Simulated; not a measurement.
# Al2O3 (R-3c): W_Al, q = −1

How does the lattice of Al2O3 (R-3c) respond to W_Al at charge −1, and which states lie at the filling edge? The model is a cell of 80 host atoms with 1 Al taken out and 1 W put in.

Program: an electronic-structure code. Level of theory: plane-wave PAW DFT, PBEsol; relaxation and single points of a defect supercell at fixed charge in a uniform background. Results are calculated unless marked as measured.

### Step 1. Starting point

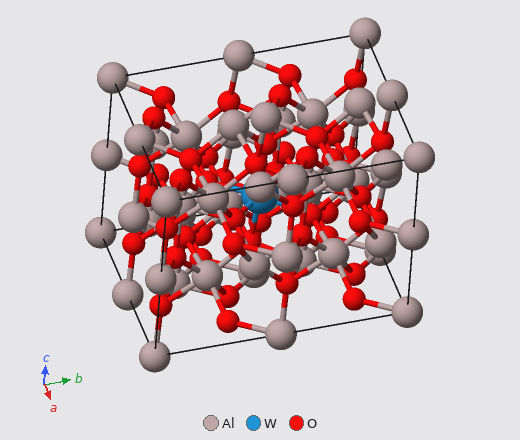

Start, viewed from a free direction; aluminium light grey, tungsten blue, oxygen red. Bonds to atoms that aren't drawn are left out. Some periodic images of atoms are drawn too.

The cell holds 80 atoms: 31 Al, 1 W and 48 O. Cell: a = 10.278 Å, b = 10.278 Å, c = 10.278 Å, α = 55.3°, β = 55.3°, γ = 55.3°. It derives from Al2O3 (space group R-3c). Nearest the centre at fractional (0.426, 0.426, 0.426): W2 at 0.00 Å, O49 at 1.86 Å, O20 at 1.86 Å, O26 at 1.86 Å, O47 at 1.97 Å, O25 at 1.97 Å, O18 at 1.97 Å, Al1 at 2.66 Å. The cell carries charge −1.

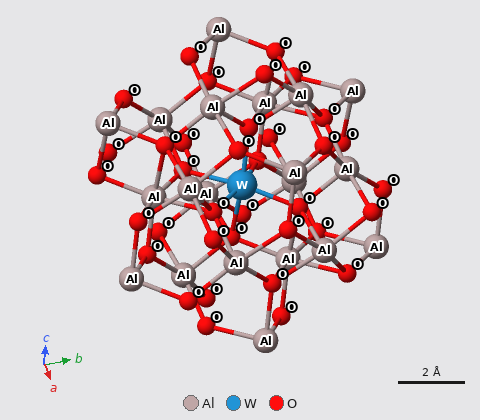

The atoms within 5 Å of the centre.

Screening for the image-charge correction: ε∞ = (3.29, 3.29, 3.26), ε0 = (9.66, 9.66, 11.75), from a response run on this crystal (DFPT, PBEsol) at that run's own cell.

The cell's shortest repeat is 9.5 Å.

Spin is on, and the cell's moment is fixed at 4 μB.

### Step 2. Relaxing the atoms, PBEsol

Random displacements of about 0.05 Å break the site symmetry at the start, so that the relaxation can reach a distorted minimum if there is one. Forces are taken at one point at (¼, ¼, ¼). The cell holds 1 electron more than the neutral one, with a uniform background that keeps it neutral on the whole. The moment is locked at 4 μB to get this spin state; other moments, where tried, are runs of their own.

qm1_M4.relax/input.yaml reads:

```yaml
crystal:
  lattice:
    - [4.77330533, 2.75586912, 8.67524507]
    - [-4.77330533, 2.75586912, 8.67524507]
    - [0.0, -5.51173823, 8.67524507]
  atoms:
    - { symbol: Al, position: [0.3239766, 0.3239766, 0.3239766] }
    - { symbol: W, position: [0.4260234, 0.4260234, 0.4260234], spin: 4.0 }
    - { symbol: Al, position: [0.0739766, 0.0739766, 0.0739766] }
    - { symbol: Al, position: [0.1760234, 0.1760234, 0.1760234] }
    - { symbol: O, position: [0.22208415, 0.02791585, 0.375] }
    - { symbol: O, position: [0.47208415, 0.125, 0.27791585] }
    - { symbol: O, position: [0.02791585, 0.375, 0.22208415] }
    - { symbol: O, position: [0.375, 0.22208415, 0.02791585] }
    - { symbol: O, position: [0.125, 0.27791585, 0.47208415] }
    - { symbol: O, position: [0.27791585, 0.47208415, 0.125] }
    - { symbol: Al, position: [0.3239766, 0.3239766, 0.8239766] }
    - { symbol: Al, position: [0.4260234, 0.4260234, 0.9260234] }
    - { symbol: Al, position: [0.0739766, 0.0739766, 0.5739766] }
    - { symbol: Al, position: [0.1760234, 0.1760234, 0.6760234] }
    - { symbol: O, position: [0.22208415, 0.02791585, 0.875] }
    - { symbol: O, position: [0.47208415, 0.125, 0.77791585] }
    - { symbol: O, position: [0.02791585, 0.375, 0.72208415] }
    - { symbol: O, position: [0.375, 0.22208415, 0.52791585] }
    - { symbol: O, position: [0.125, 0.27791585, 0.97208415] }
    - { symbol: O, position: [0.27791585, 0.47208415, 0.625] }
    - { symbol: Al, position: [0.3239766, 0.8239766, 0.3239766] }
    - { symbol: Al, position: [0.4260234, 0.9260234, 0.4260234] }
    - { symbol: Al, position: [0.0739766, 0.5739766, 0.0739766] }
    - { symbol: Al, position: [0.1760234, 0.6760234, 0.1760234] }
    - { symbol: O, position: [0.22208415, 0.52791585, 0.375] }
    - { symbol: O, position: [0.47208415, 0.625, 0.27791585] }
    - { symbol: O, position: [0.02791585, 0.875, 0.22208415] }
    - { symbol: O, position: [0.375, 0.72208415, 0.02791585] }
    - { symbol: O, position: [0.125, 0.77791585, 0.47208415] }
    - { symbol: O, position: [0.27791585, 0.97208415, 0.125] }
    - { symbol: Al, position: [0.3239766, 0.8239766, 0.8239766] }
    - { symbol: Al, position: [0.4260234, 0.9260234, 0.9260234] }
    - { symbol: Al, position: [0.0739766, 0.5739766, 0.5739766] }
    - { symbol: Al, position: [0.1760234, 0.6760234, 0.6760234] }
    - { symbol: O, position: [0.22208415, 0.52791585, 0.875] }
    - { symbol: O, position: [0.47208415, 0.625, 0.77791585] }
    - { symbol: O, position: [0.02791585, 0.875, 0.72208415] }
    - { symbol: O, position: [0.375, 0.72208415, 0.52791585] }
    - { symbol: O, position: [0.125, 0.77791585, 0.97208415] }
    - { symbol: O, position: [0.27791585, 0.97208415, 0.625] }
    - { symbol: Al, position: [0.8239766, 0.3239766, 0.3239766] }
    - { symbol: Al, position: [0.9260234, 0.4260234, 0.4260234] }
    - { symbol: Al, position: [0.5739766, 0.0739766, 0.0739766] }
    - { symbol: Al, position: [0.6760234, 0.1760234, 0.1760234] }
    - { symbol: O, position: [0.72208415, 0.02791585, 0.375] }
    - { symbol: O, position: [0.97208415, 0.125, 0.27791585] }
    - { symbol: O, position: [0.52791585, 0.375, 0.22208415] }
    - { symbol: O, position: [0.875, 0.22208415, 0.02791585] }
    - { symbol: O, position: [0.625, 0.27791585, 0.47208415] }
    - { symbol: O, position: [0.77791585, 0.47208415, 0.125] }
    - { symbol: Al, position: [0.8239766, 0.3239766, 0.8239766] }
    - { symbol: Al, position: [0.9260234, 0.4260234, 0.9260234] }
    - { symbol: Al, position: [0.5739766, 0.0739766, 0.5739766] }
    - { symbol: Al, position: [0.6760234, 0.1760234, 0.6760234] }
    - { symbol: O, position: [0.72208415, 0.02791585, 0.875] }
    - { symbol: O, position: [0.97208415, 0.125, 0.77791585] }
    - { symbol: O, position: [0.52791585, 0.375, 0.72208415] }
    - { symbol: O, position: [0.875, 0.22208415, 0.52791585] }
    - { symbol: O, position: [0.625, 0.27791585, 0.97208415] }
    - { symbol: O, position: [0.77791585, 0.47208415, 0.625] }
    - { symbol: Al, position: [0.8239766, 0.8239766, 0.3239766] }
    - { symbol: Al, position: [0.9260234, 0.9260234, 0.4260234] }
    - { symbol: Al, position: [0.5739766, 0.5739766, 0.0739766] }
    - { symbol: Al, position: [0.6760234, 0.6760234, 0.1760234] }
    - { symbol: O, position: [0.72208415, 0.52791585, 0.375] }
    - { symbol: O, position: [0.97208415, 0.625, 0.27791585] }
    - { symbol: O, position: [0.52791585, 0.875, 0.22208415] }
    - { symbol: O, position: [0.875, 0.72208415, 0.02791585] }
    - { symbol: O, position: [0.625, 0.77791585, 0.47208415] }
    - { symbol: O, position: [0.77791585, 0.97208415, 0.125] }
    - { symbol: Al, position: [0.8239766, 0.8239766, 0.8239766] }
    - { symbol: Al, position: [0.9260234, 0.9260234, 0.9260234] }
    - { symbol: Al, position: [0.5739766, 0.5739766, 0.5739766] }
    - { symbol: Al, position: [0.6760234, 0.6760234, 0.6760234] }
    - { symbol: O, position: [0.72208415, 0.52791585, 0.875] }
    - { symbol: O, position: [0.97208415, 0.625, 0.77791585] }
    - { symbol: O, position: [0.52791585, 0.875, 0.72208415] }
    - { symbol: O, position: [0.875, 0.72208415, 0.52791585] }
    - { symbol: O, position: [0.625, 0.77791585, 0.97208415] }
    - { symbol: O, position: [0.77791585, 0.97208415, 0.625] }
  host:
    repeats: [2, 2, 2]
    atoms:
      - { symbol: Al, position: [0.6479532, 0.6479532, 0.6479532] }
      - { symbol: Al, position: [0.8520468, 0.8520468, 0.8520468] }
      # ... 8 more atoms of the perfect host
total_charge: -1
basis:
  ecutwfc: 420
  xc_grid: 2
hamiltonian:
  xc: pbesol
  pseudopotentials: { kind: paw, paw: { folder: soft_1 }, xc_functional: pbe }
kpoints:
  mp_grid: { grid: [1, 1, 1], shift: [0.25, 0.25, 0.25] }
magnetization:
  spin_polarized: true
  initial_magnetization: 4
  spin_locking: { lock_magnetization: hard }
scf:
  occupations: { method: fixed }
  max_iter: 60
output:
  forces: true
  charged_corrections:
    epsilon: [3.29, 3.29, 3.26]
    static_epsilon: [9.66, 9.66, 11.75]
    defect_position: [0.426023, 0.426023, 0.426023]
relax:
  f_tol: 0.02
  max_steps: 80
  random_displacement: { amplitude: 0.05, seed: 4982 }
checkpoint:
  write: "../qm1_M4.relax.run"
  compress: false
  write_wavefunctions: true
  write_every: 100000
```

The run is started by

```bash
$ dft run input.yaml --threads 4 --pin off --max-ram 15073MiB --backend cpu --events-out ev --progress --plain --runs-dir out
```

Numbers of over 12 decimals in the logs are rounded to 6 here.

The program printed:

```text
[... repeated set-up lines and file paths are left out, and long positions are rounded to six places ...]
Engine: dft, aarch64-unknown-linux-gnu
Pseudopotentials: kind: paw
Pseudopotential: Al, paw, valence charge 3, recommended cutoff 420 eV (normal), soft_1/Al.paw
Pseudopotential: W, paw, valence charge 14, recommended cutoff 420 eV (normal), soft_1/W.paw
Pseudopotential: O, paw, valence charge 6, recommended cutoff 420 eV (normal), soft_1/O.paw
Functional definition: PBEsol
  exchange = pbesol_x
  correlation = pbesol_c
Crystal: 80 atoms, lattice volume = 684.717 Å³
Basis set: ecut = 420 eV, 13355 PW (Γ), exchange–correlation on 144×144×144 points (8 copies of the dense FFT grid, shifted against one another)
Bands: 280, of which v1, the nominal top of the filled ones, is band 198 counted from 1 (197 counted from 0)
Symmetry: 1 space group operations
k-points: 1
Non-local potential: Al, projectors of the file, l = 0: 2, l = 1: 2, l = 2: 1
Non-local potential: W, projectors of the file, l = 0: 3, l = 1: 2, l = 2: 2, l = 3: 1
Non-local potential: O, projectors of the file, l = 0: 2, l = 1: 2, l = 2: 1
PAW form: soft (Blöchl's): semilocal exchange-correlation on the pseudo side does not see the compensation charge
PAW frozen core: Al, regenerated for the run's functional, and the local potential with it (the file was generated under x = pbe(κ = 0.804, μ = 0.219515), c = pbe(β = 0.066725))
PAW frozen core: W, regenerated for the run's functional, and the local potential with it (the file was generated under x = pbe(κ = 0.804, μ = 0.219515), c = pbe(β = 0.066725))
PAW frozen core: O, regenerated for the run's functional, and the local potential with it (the file was generated under x = pbe(κ = 0.804, μ = 0.219515), c = pbe(β = 0.066725))
PAW one-centre angular grid: Al, 110 points (default); XC on 64 Gauss nodes
PAW one-centre angular grid: W, 590 points (default); XC on 64 Gauss nodes
PAW one-centre angular grid: O, 110 points (default); XC on 64 Gauss nodes
Initial density: superposition of atomic densities (chi_scale 0.1, normalization cell, long waves kept (reshape's long-wave potential 0.06 eV rms))
Starting moments: Σ|m| = 4 μB on 1 of 80 sites
Initial wavefunctions: pseudopotential atomic-orbital guess
Functional: x = pbesol(κ = 0.804, μ = 0.123457), c = pbesol(β = 0.046)
SCF iter   1: F=—  HF=-53561.604584 eV  |F-HF|=—  |Δ(HF+E_count)|=         —  Δρ=6.01e-2 (↑6.01e-2 ↓5.98e-2)  dr2=8.33e1  dr2_m=2.55e0  M=4.000 μB ∫|m|=4.048 μB  β_m=0.30  ethr=3.10e-3  ⟨swp⟩=5.0  Hψ=1691  notcnv=0  defer=153
preconditioner: auto → Resta (q_TF=auto, 2.490 Å⁻¹)  ε∞=3.4  [insulator: Δε(μ)=1.426 eV  Ē_g=18.145 eV  n_scr=174 (ndim 8)  ℏωp=28.0 eV  f_vac=0.000  ε∞_Penn≈3.4]
spin=Collinear: Resta preconditioning applied to the charge; magnetization (m = ρ↑ − ρ↓) channel mixes plain (no charge-response kernel on spin).
SCF iter   2: F=—  HF=-53544.411986 eV  |F-HF|=—  |Δ(HF+E_count)|=    1.72e1  Δρ=3.19e-2 (↑3.11e-2 ↓3.19e-2)  dr2=2.13e1  dr2_m=1.34e0  M=4.000 μB ∫|m|=4.049 μB  β_m=0.44  ethr=3.10e-3  ⟨swp⟩=2.0  Hψ=934  notcnv=0  defer=157
SCF iter   3: F=—  HF=-53539.084130 eV  |F-HF|=—  |Δ(HF+E_count)|=    5.33e0  Δρ=1.32e-2 (↑1.26e-2 ↓1.32e-2)  dr2=1.85e0  dr2_m=2.06e-1  M=4.000 μB ∫|m|=4.056 μB  β_m=0.68  ethr=3.10e-3  ⟨swp⟩=3.0  Hψ=803  notcnv=0  defer=156
SCF iter   4: F=—  HF=-53538.802824 eV  |F-HF|=—  |Δ(HF+E_count)|=   2.81e-1  Δρ=1.27e-3 (↑1.27e-3 ↓1.08e-3)  dr2=1.82e-2  dr2_m=8.83e-4  M=4.000 μB ∫|m|=4.063 μB  β_m=0.72  ethr=4.66e-4  ⟨swp⟩=2.5  Hψ=783  notcnv=0  defer=157
SCF iter   5: F=—  HF=-53538.807256 eV  |F-HF|=—  |Δ(HF+E_count)|=   4.43e-3  Δρ=4.72e-4 (↑4.72e-4 ↓4.44e-4)  dr2=3.15e-3  dr2_m=1.98e-4  M=4.000 μB ∫|m|=4.061 μB  β_m=0.75  ethr=4.59e-6  ⟨swp⟩=3.0  Hψ=774  notcnv=0  defer=160
SCF iter   6: F=—  HF=-53538.808635 eV  |F-HF|=—  |Δ(HF+E_count)|=   1.38e-3  Δρ=1.92e-4 (↑1.92e-4 ↓1.88e-4)  dr2=6.36e-4  dr2_m=2.11e-5  M=4.000 μB ∫|m|=4.060 μB  β_m=0.73  ethr=7.95e-7  ⟨swp⟩=2.0  Hψ=824  notcnv=0  defer=160
SCF iter   7: F=—  HF=-53538.808718 eV  |F-HF|=—  |Δ(HF+E_count)|=   8.33e-5  Δρ=3.67e-5 (↑3.14e-5 ↓3.67e-5)  dr2=3.07e-5  dr2_m=8.50e-7  M=4.000 μB ∫|m|=4.060 μB  β_m=0.86  ethr=1.61e-7  ⟨swp⟩=2.0  Hψ=740  notcnv=0  defer=160
SCF iter   8: F=-53538.808730 eV  HF=-53538.808736 eV  |F-HF|=5.41e-6  |Δ(HF+E_count)|=   1.80e-5  Δρ=2.02e-5 (↑2.02e-5 ↓1.97e-5)  dr2=8.48e-6  dr2_m=5.47e-8  M=4.000 μB ∫|m|=4.060 μB  ethr=2.53e-9  ⟨swp⟩=3.5  Hψ=1364  notcnv=0
SCF 1 converged in 8 iterations: F = -53538.808730 eV  dr2 = 8.48e-6
  greatest PAW one-centre occupation: 1.000 electrons in one spin orbital (limit 2), on the W atom at site 1 (counted from 0), in its partial waves of l = 1
relax step   1: F+E_penalty+E_count = -53538.80873046 eV  Δ(F+E_penalty+E_count) = +0.000e0 eV  max|allowed force component| = 6.828e0 eV/Å  Δτ_max = 0.0000 Å  (8 SCF iters, dr2 threshold 1.00e-5 eV, accepted)
[... the SCF cycles and remarks between the steps are left out from here to the last step ...]
relax step   2: F+E_penalty+E_count = -53541.78071265 eV  Δ(F+E_penalty+E_count) = -2.972e0 eV  max|allowed force component| = 1.691e0 eV/Å  Δτ_max = 0.1361 Å  (6 SCF iters, dr2 threshold 1.00e-4 eV, accepted)
relax step   3: F+E_penalty+E_count = -53542.67432777 eV  Δ(F+E_penalty+E_count) = -8.936e-1 eV  max|allowed force component| = 2.974e-1 eV/Å  Δτ_max = 0.0789 Å  (5 SCF iters, dr2 threshold 1.00e-4 eV, accepted)
relax step   4: F+E_penalty+E_count = -53542.71080321 eV  Δ(F+E_penalty+E_count) = -3.648e-2 eV  max|allowed force component| = 2.504e-2 eV/Å  Δτ_max = 0.0141 Å  (5 SCF iters, dr2 threshold 5.53e-6 eV, accepted)
SCF iter   1: F=—  HF=-53542.710658 eV  |F-HF|=—  |Δ(HF+E_count)|=         —  Δρ=7.62e-5 (↑7.62e-5 ↓7.26e-5)  dr2=1.25e-4  dr2_m=4.18e-6  M=4.000 μB ∫|m|=4.068 μB  β_m=0.30  ethr=5.24e-7  ⟨swp⟩=4.0  Hψ=1084  notcnv=0  defer=160
SCF iter   2: F=—  HF=-53542.710641 eV  |F-HF|=—  |Δ(HF+E_count)|=   1.70e-5  Δρ=5.29e-5 (↑5.29e-5 ↓5.05e-5)  dr2=5.95e-5  dr2_m=2.21e-6  M=4.000 μB ∫|m|=4.068 μB  β_m=0.62  ethr=3.16e-8  ⟨swp⟩=1.0  Hψ=576  notcnv=0  defer=157
SCF iter   3: F=—  HF=-53542.711115 eV  |F-HF|=—  |Δ(HF+E_count)|=   4.74e-4  Δρ=9.85e-6 (↑9.85e-6 ↓9.70e-6)  dr2=1.94e-6  dr2_m=3.08e-8  M=4.000 μB ∫|m|=4.068 μB  β_m=0.62  ethr=1.50e-8  ⟨swp⟩=2.0  Hψ=696  notcnv=0  defer=156
SCF iter   4: F=—  HF=-53542.711114 eV  |F-HF|=—  |Δ(HF+E_count)|=   3.49e-7  Δρ=3.29e-6 (↑3.29e-6 ↓3.28e-6)  dr2=2.13e-7  dr2_m=1.31e-9  M=4.000 μB ∫|m|=4.068 μB  β_m=0.74  ethr=4.90e-10  ⟨swp⟩=2.5  Hψ=890  notcnv=0  defer=156
SCF iter   5: F=-53542.711114 eV  HF=-53542.711114 eV  |F-HF|=1.05e-8  |Δ(HF+E_count)|=   3.02e-8  Δρ=9.42e-7 (↑9.06e-7 ↓9.42e-7)  dr2=1.77e-8  dr2_m=1.95e-10  M=4.000 μB ∫|m|=4.068 μB  ethr=2.53e-11  ⟨swp⟩=3.0  Hψ=1354  notcnv=0
SCF 5 converged in 5 iterations: F = -53542.711114 eV  dr2 = 1.77e-8
relax step   5: F+E_penalty+E_count = -53542.71111429 eV  Δ(F+E_penalty+E_count) = -3.111e-4 eV  max|allowed force component| = 4.330e-3 eV/Å  Δτ_max = 0.0016 Å  (5 SCF iters, accepted)
NSCF: frozen V_eff on 1 k-points
the band table was solved once a step of the walk had ended and its energy, with any forces and stress, was formed, with the checks that follow a solve (2883 applications of the Hamiltonian). They found nothing against the state; [...]
SCF converged after 5 iterations
Magnetization: 4.0000 μB (200.0000 up, 196.0000 down)
Absolute magnetization: 4.0741 μB (∫|ρ↑−ρ↓|, with the PAW one-centre terms)
Spin contamination: 0.0064 ħ² per cell (⟨S²⟩ above its minimum at these occupations)
Per-site moments (μB) at R_I (Å): [(0.00610169, 0.760832), (1.252957, 0.840000), (0.00357145, 0.766775), [... 77 left out ...]
Free energy (F): -53542.711114 eV
Harris-Foulkes:  -53542.711114 eV  (|F-HF|=1.05e-8)
Internal energy: -53542.711114 eV  (E = F + TS)
E sigma→0 (E₀):  -53542.711114 eV
Fermi energy:    13.755120 (↑ 14.129393, ↓ 7.807739) eV
--- Per-component energies (eV) ---
  E_band       = 330.041014
  E_kinetic    = 9529.742192
  E_local      = -16847.865241  (includes V_loc(G=0)·N_el)
  E_nonlocal   = 2803.974815
  E_hartree    = 6435.971428
  E_xc         = -4923.913648
  E_vxc        = -5636.006007  (∫ρ·V_xc dr)
  E_paw        = -30178.028478  (= ΣΔE_a)
  E_vpaw       = -2391.786018  (= ΣTr[D̂ρ^β])
  E_aug_tail   = 0.038159  (compensation charges beyond the density's cutoff)
  E_ewald      = -20365.139331
  E_core_change = 2.508989  (= ΣΔE_core)
  E_smearing   = -0.000000  (= −TS)
  E_closure    = -0.000000  (closes the sum)
  E_deformation_potential = -18.899286  (in the stress; not in F)
  Σ components = -53542.711114   (vs F -53542.711114, Δ=0.00e0)
--- Forces (eV/Å), atoms counted from 1 ---
  atom   1  Al    -0.00012599     0.00003331     0.00098615
  atom   2  W     -0.00001204    -0.00017217     0.00097858
  [... 15 atoms left out ...]
  atom  18  O      0.00198845    -0.00324571    -0.00031124
  [... 1 atom left out ...]
  atom  20  O      0.00084750     0.00200430     0.00433059
  [... 4 atoms left out ...]
  atom  25  O     -0.00330618     0.00021673     0.00009057
  atom  26  O      0.00066473    -0.00191122     0.00432354
  [... 20 atoms left out ...]
  atom  47  O      0.00196812     0.00293998    -0.00045664
  [... 1 atom left out ...]
  atom  49  O     -0.00218651     0.00044490     0.00380987
  [... 3 atoms left out ...]
  atom  53  Al    -0.00113066     0.00066239     0.00058638
  [... 9 atoms left out ...]
  atom  63  Al     0.00037105    -0.00164566     0.00052972
  [... 17 atoms left out ...]
  max |Σ_I F_I| component: 2.11e-5 eV/Å
--- Charged-cell corrections in eV (Makov–Payne, q = -1.000 e, ε = [9.660, 9.660, 11.750]) ---
  F (periodic)     = -53542.711114  (uncorrected; the corrections below are reported, never added to it)
  E_corr1          = +0.228800  (monopole, q²α_M/2ε̄L, of the cell on which ε is isotropic)
  F Makov-Payne    = -53542.482315  (F + E_corr1; no measured alignment; for a localised charge, not one spread in a band: unchecked)
  no potential alignment in this run, which stands beside a crystal: run the host's input off dft write-host-input, and read the two finished runs by dft place-levels (neither reads a slab, a wire or a sheet, whose cell leaves a vacuum)
--- Band table (eV) ---
  k-point 0 ↑: bands = ["-62.9752", "-27.5914", "-27.5914", "-27.5624", [... 272 left out ...] "20.8561", "20.9630", "20.9836", "20.9966"]
  k-point 0 ↓: bands = ["-61.9574", "-26.2478", "-26.2477", "-26.1959", [... 272 left out ...] "20.9386", "21.0267", "21.0550", "21.0614"]
--- Relaxed structure (5 steps of the walk, 5 accepted, 0 SCFs on fresh bases) ---
  F+E_penalty+E_count = -53542.71111429 eV   max|allowed force component| = 4.330e-3 eV/Å
  atoms:
    - { symbol: Al, position: [0.321683, 0.321766, 0.322141] }
    - { symbol: W, position: [0.425515, 0.425601, 0.425970] }
    [... 15 atoms left out ...]
    - { symbol: O, position: [0.376054, 0.207908, 0.531969] }
    [... 1 atom left out ...]
    - { symbol: O, position: [0.261604, 0.474835, 0.644129] }
    [... 4 atoms left out ...]
    - { symbol: O, position: [0.207816, 0.531596, 0.376515] }
    - { symbol: O, position: [0.474757, 0.643756, 0.262061] }
    [... 20 atoms left out ...]
    - { symbol: O, position: [0.531513, 0.376143, 0.208275] }
    [... 1 atom left out ...]
    - { symbol: O, position: [0.643670, 0.261689, 0.475215] }
    [... 3 atoms left out ...]
    - { symbol: Al, position: [0.577598, 0.067958, 0.576694] }
    [... 9 atoms left out ...]
    - { symbol: Al, position: [0.576238, 0.577688, 0.068328] }
    [... 17 atoms left out ...]
```

It took 89 s on 4 threads of Arm Neoverse V1, shared host; peak memory 2.4 GiB.

[end of part 1 of 2]

[Logs are printed without paths, hosts, clocks, repeated set-up lines and the standing remarks that a program may print on its own settings, such as how far it seeks lower states.]

[Hosts, paths, dates, database ids (printed as entryN), source tags and the programs' standing remarks are cut or masked in the printed files.]

[A defect's name tells the site on which it was built; relaxed atoms can leave that site.]

[For some hosts the program warned that the k-mesh of the response run may be too coarse for force constants and the static dielectric constant; such warnings are not shown here.]
